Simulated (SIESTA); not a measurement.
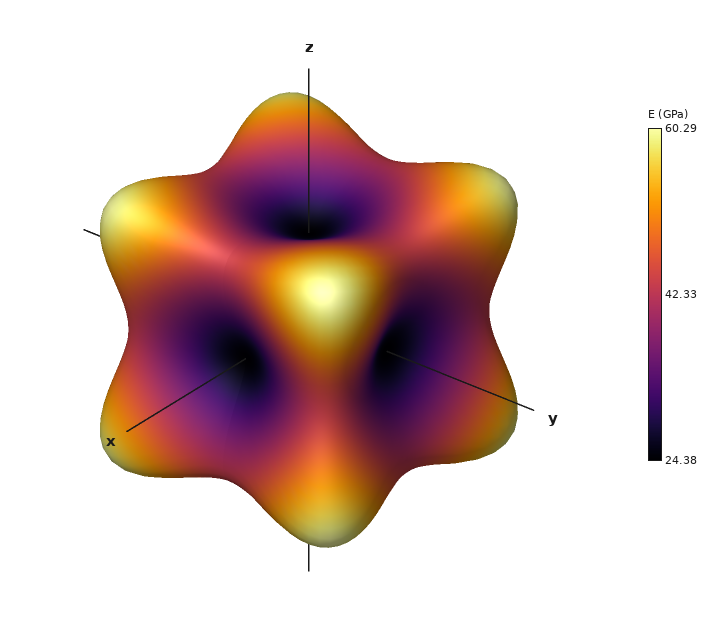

**Figure.** Young's modulus as a surface whose radius and colour give its value in each direction for CdSe, space group F-43m (No. 216).

Over all directions E runs from 24 to 60 GPa, a ratio of 2.5. E is 24 GPa along x, y and z alike, and 60 GPa along the body diagonal x + y + z. The Hill averages are K = 55 GPa and G = 15 GPa; K/G = 3.55.

Computed with SIESTA 5.4.2: DFT in numerical atomic orbitals with pseudopotentials, no spin polarisation; elastic constants in Voigt order on the axes of the given cell. Level: PBEsol.

k mesh 6×6×6; occupations Fermi–Dirac; smearing width 0.05 eV; potentials PseudoDojo 0.4 standard, converted to PSML, two zetas on semicore shells; program settings basis DZP, mesh cutoff 800 Ry.

Starting cell:
```xyz
2
Lattice="0.0002 3.0455 3.0455 3.0455 0.0002 3.0455 3.0455 3.0455 0.0002" Properties=species:S:1:pos:R:3 pbc="T T T"
Cd    0.0000    0.0000    0.0000
Se    1.5228    1.5228    1.5228
```

Limits of the calculation: mulliken charges of long orbitals.

Timing: the PBEsol elastic-constant run behind this (2 atoms in its input) needed 5.5 min of wall time on one thread of AMD EPYC 9R45 (Zen 5). The host was shared, so the time is rough.
